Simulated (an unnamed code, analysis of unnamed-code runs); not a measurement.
# Cl_i (8-fold void) (−1) in a 54-atom cell of LiCl (Fm-3m), part 2 of 2

Aim: the structure, spin and electronic states of Cl_i (8-fold void) in LiCl (Fm-3m) with charge −1. The model is a cell of 54 host atoms with 1 Cl put in.

unnamed code; plane-wave PAW DFT, PBE; relaxation and single points of a defect supercell at fixed charge in a uniform background.

So far: Set-up; Geometry, PBE.

**3. Single point**

Level of this step: plane-wave PAW DFT, PBE; single point of a charged defect supercell on the structure relaxed with PBE; PAW set soft_1 (unnamed code).

The relaxed structure is kept and the sampling changed to a 2×2×2 shifted mesh. This run also reports how far each state near the gap is spread.

The sampling is now a 2×2×2 shifted mesh.

qm1.point/input.yaml reads:

```yaml
crystal:
  checkpoint: "../qm1.relax_smeared.run"
  host: checkpoint
total_charge: -1
basis:
  ecutwfc: 420
  xc_grid: 2
hamiltonian:
  xc: pbe
  pseudopotentials: { kind: paw, paw: { folder: soft_1 } }
kpoints:
  mp_grid: { grid: [2, 2, 2], shift: [0.5, 0.5, 0.5] }
scf:
  occupations: { method: fermi_dirac, width: 0.01 }
  max_iter: 80
output:
  forces: true
  eigenvalues: true
  charged_corrections:
    epsilon: 3.15
    static_epsilon: 9.35
    defect_position: [0.25, 0.916667, 0.25]
  eigenstates: { localisation: true }
  populations: true
  band_densities: [{ bands: [v1, v1] }, { bands: [c1, c1] }]
  write_density: true
  write_potential: true
  volumetric_format: npy
checkpoint:
  read: "../qm1.relax_smeared.run"
  write: "../qm1.point.run"
  compress: false
  write_wavefunctions: false
  write_every: 100000
```

Run with:

```
$ dft run input.yaml --threads 4 --pin off --max-ram 7536MiB --backend cpu --events-out ev --progress --plain --runs-dir out
```

Numbers of over 12 decimals in the logs are rounded to 6 here.

Output:

```text
[...]
crystal.checkpoint: the structure is that of <dir>, a `relax` run, at its step 6: its result, under pbe at a charge of -1 e; 55 atoms read, 0 with a starting moment; crystal.structure_sha256 for this input is
[...]
Crystal: 55 atoms, lattice volume = 921.567 Å³
Basis set: ecut = 420 eV, 18053 PW (Γ), exchange–correlation on 150×150×150 points (8 copies of the dense FFT grid, shifted against one another)
Bands: 194, of which v1, the nominal top of the filled ones, is band 139 counted from 1 (138 counted from 0)
Symmetry: 1 space group operations
[...]
k-points: 4 of 8 (time reversal used)
[...]
SCF iter   6: F=-35844.585390 eV  HF=-35844.585390 eV  |F-HF|=2.26e-9  |Δ(HF+E_count)|=   1.17e-7  Δρ=6.65e-7  dr2=7.07e-9  ethr=3.60e-11  ⟨swp⟩=8.0  Hψ=4152  notcnv=0
SCF 1 converged in 6 iterations: F = -35844.585390 eV  dr2 = 7.07e-9
[...]
SCF converged after 6 iterations
Free energy (F): -35844.585390 eV
[...]
Internal energy: -35844.585390 eV  (E = F + TS)
E sigma→0 (E₀):  -35844.585390 eV
Fermi energy:    5.751942 eV
[...]
--- Forces (eV/Å), atoms counted from 1 ---
  atom   1  Li     0.00152487    -0.01069308     0.00121547
  atom   2  Cl    -0.02547775     0.03359155    -0.02867680
  atom   3  Li    -0.01353197     0.00912085     0.00996200
  [... 6 atoms left out ...]
  atom  10  Cl    -0.00202294     0.00358854    -0.01651010
  [... 3 atoms left out ...]
  atom  14  Cl     0.03256948     0.03296441     0.02513782
  [... 1 atom left out ...]
  atom  16  Cl    -0.03284926    -0.02861732     0.02801415
  [... 2 atoms left out ...]
  atom  19  Li     0.00784474     0.01057738    -0.00986561
  [... 1 atom left out ...]
  atom  21  Li    -0.01057587    -0.01227696    -0.00857677
  [... 10 atoms left out ...]
  atom  32  Cl     0.03497655    -0.02929962    -0.03179747
  atom  33  Li     0.01136217    -0.00961044     0.00798113
  [... 21 atoms left out ...]
  atom  55  Cl    -0.00390716     0.00212285     0.00094306
  max |Σ_I F_I| component: 3.03e-6 eV/Å
--- Charged-cell corrections in eV (Makov–Payne, q = -1.000 e, ε = 3.150 of the electrons, 9.350 with the ions) ---
[...]
E_corr1          = +0.678384  (monopole, q²α_M/2εL)
  F Makov-Payne    = n/a  (the rows are of the electrons' constant alone; dft place-levels tells what screens the charge)
[...]
--- Band table (eV) ---
[...]
[... further k-points left out ...]
--- Löwdin populations: 55 sites ---
  site symbol       q [e]
     0     Li      2.3267
     1     Cl      7.6450
     2     Li      2.3142
  [... 6 atoms left out ...]
     9     Cl      7.6223
  [... 3 atoms left out ...]
    13     Cl      7.6451
  [... 1 atom left out ...]
    15     Cl      7.6452
  [... 2 atoms left out ...]
    18     Li      2.3140
  [... 1 atom left out ...]
    20     Li      2.3142
  [... 10 atoms left out ...]
    31     Cl      7.6448
    32     Li      2.3142
  [... 21 atoms left out ...]
    54     Cl      7.6191
  spilling = 0.006304 (of n_electrons = 278.000000)
--- Band densities, each state counted as filled ---
  window                                       electrons  max residual (eV)  cut levels
  bands: [v1, v1]                               2.000000             3.1e-9           0
  bands: [c1, c1]                               2.000000             3.0e-4           0
```

The job ended after 1.8 min (4 threads of Arm Neoverse N1, shared host; peak memory 3.2 GiB).

Under PBE at a 2×2×2 shifted mesh the largest force component on this structure is 0.03 eV/Å.

From eigenstates.tsv, first k-point; energies on the run's zero. The participation number counts the atoms that a state is spread over, of 55; bands count from 0.

```tsv
spin	band	energy (eV)	occupation	participation	largest share on	share
both	133	2.028	2.00	9.8	Cl32	0.17
both	134	2.062	2.00	11.9	Cl14	0.15
both	135	2.072	2.00	11.1	Cl16	0.15
both	136	3.073	2.00	4.1	Cl14	0.39
both	137	3.137	2.00	5.2	Cl32	0.27
both	138	3.157	2.00	4.9	Cl16	0.32
both	139	8.246	0.00	49.3	Li11	0.03
both	140	8.608	0.00	48.6	Li43	0.03
both	141	8.911	0.00	48.4	Li47	0.04
both	142	8.913	0.00	48.5	Li47	0.04
both	143	8.935	0.00	44.7	Cl48	0.04
```

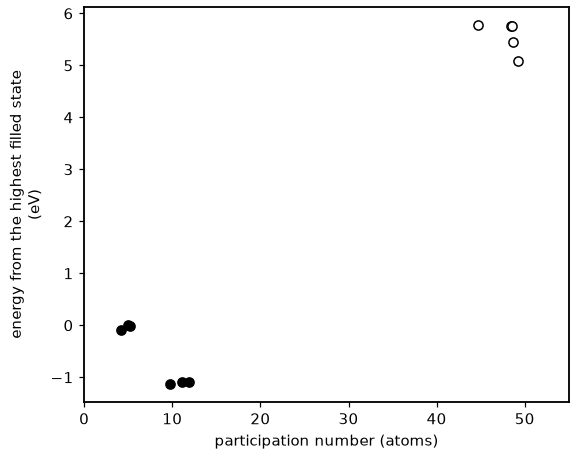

States next to the filling edge at the first k-point: energy against spread. Filled marks are occupied, open marks empty.

Under PBE at the first k-point of a 2×2×2 shifted mesh, the highest filled state is spread over 5 of 55 atoms, and the lowest empty one, 5.09 eV above it, is spread over 49 of 55 atoms.

Valence electrons by atom (Löwdin), nearest atoms first, with the excess over far atoms of the same element, which can also hold differences between inequivalent host sites (the log counts sites from 0):

```tsv
atom	distance from the centre (Å)	electrons	excess
Cl55	0.01	7.619	-0.004
Li19	2.29	2.314	-0.010
Li33	2.30	2.314	-0.010
Li21	2.30	2.314	-0.010
Li3	2.31	2.314	-0.010
Cl32	2.83	7.645	0.022
Cl14	2.84	7.645	0.023
Cl2	2.84	7.645	0.022
```

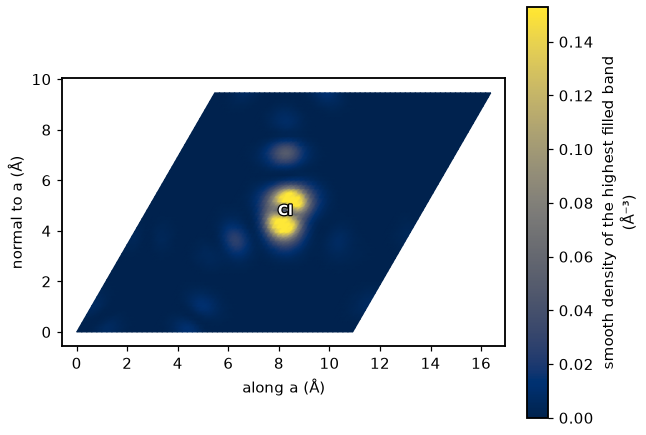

Smooth density of the highest filled band in the ac plane at fractional y = 0.917, through the centre, with atoms of Cl within 0.45 Å of it.

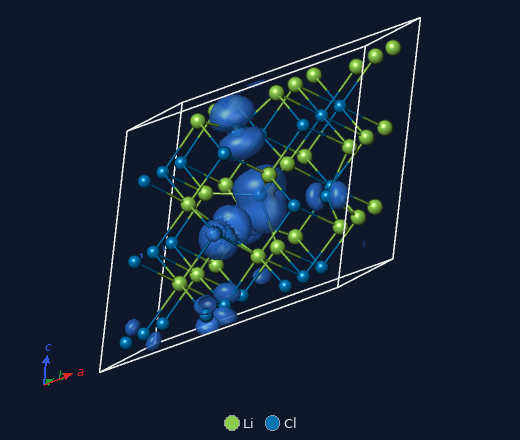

Surface of smooth density of the highest filled band = 0.018 Å⁻³, which holds about 70 % of the integral of its size. Bonds to atoms that aren't drawn are left out.

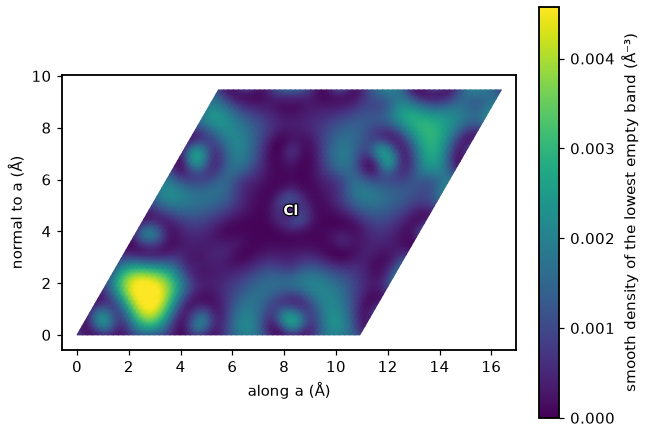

Smooth density of the lowest empty band in the ac plane at fractional y = 0.917, through the centre, with atoms of Cl within 0.45 Å of it.

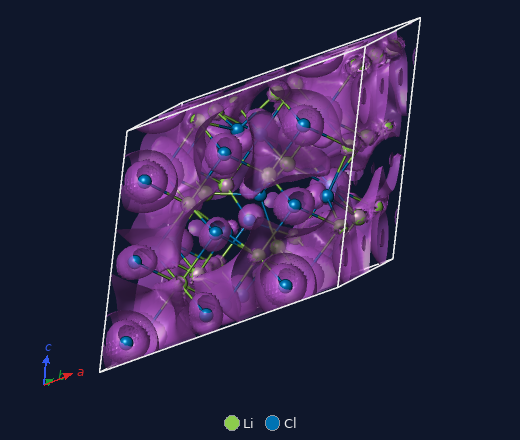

Surface of smooth density of the lowest empty band = 0.0023 Å⁻³, which holds about 70 % of the integral of its size. Bonds to atoms that aren't drawn are left out.

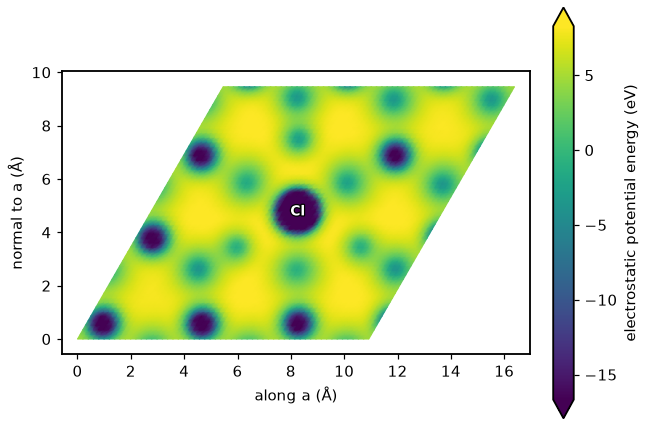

Electrostatic potential energy in the ac plane at fractional y = 0.917, through the centre, with atoms of Cl within 0.45 Å of it. With pseudopotentials it is smooth inside the atoms' cores, unlike the true potential.

From the caveats of place-levels on the PBE run of this state at a 2×2×2 shifted mesh, each cut to its opening words:

- charge −1: its alignment with the host at atomic sites is doubtful: the mean over the far sites moves by +0.2099 eV from their farther parts to their nearer, more than [...]
- charge −1: its displacements don't fall off away from the defect: farther atoms stand 0.035 Å off the host's places

**4. Summary of results**

```
charge                                                                 : −1
total moment                                                           : none, the run has no spin polarisation
energy gained in the first finished relaxation of this state as set up : 7.99 eV, from the start as set up
largest displacement from the places given at the start                : 0.62 Å
neighbours of Cl55                                                     : Li 2.30, Li 2.30, Li 2.30, Li 2.30, Cl 2.84, Cl 2.84, Cl 2.84, Cl 2.84 Å
correction by place-levels, image charge and alignment (PBE)           : 0.06 eV
highest filled state at the first k-point                              : spread over 5 of 55 atoms
lowest empty state at the first k-point                                : 5.09 eV above it, spread over 49 of 55 atoms
```

What this shows: At charge −1 the cell relaxes by 7.99 eV from its start (a figure that depends in part on that start) in its first finished relaxation; after the last one (PBE) atoms stand up to 0.62 Å from the places given at the start; at the first k-point the highest filled state is spread over 5 of 55 atoms and the lowest empty one lies 5.09 eV above it. place-levels (PBE) holds charge −1 at 0 μB, and puts (0/−1) at 2.19 eV above the valence top, with a gap of 6.26 eV. The energy fell by 7.993 eV from the randomly displaced start; against the sites as typed, Cl16 ends farthest off, by 0.62 Å, once the mean shift is taken out. Against a neutral run at the same places, place-levels reads the difference in charge as narrow (1.31 Å where it is widest against the cell, wide from 1.54 Å); the carrier so read can be that of either run. What this leaves open: PBE makes the gap too small and tends to spread out bound carriers.

[Logs are printed without paths, hosts, clocks, repeated set-up lines and the standing remarks that a program may print on its own settings, such as how far it seeks lower states.]

[Hosts, paths, dates, database ids (printed as entryN), source tags and the programs' standing remarks are cut or masked in the printed files.]

[A defect's name tells the site on which it was built; relaxed atoms can leave that site.]

[For some hosts the program warned that the k-mesh of the response run may be too coarse for force constants and the static dielectric constant; such warnings are not shown here.]
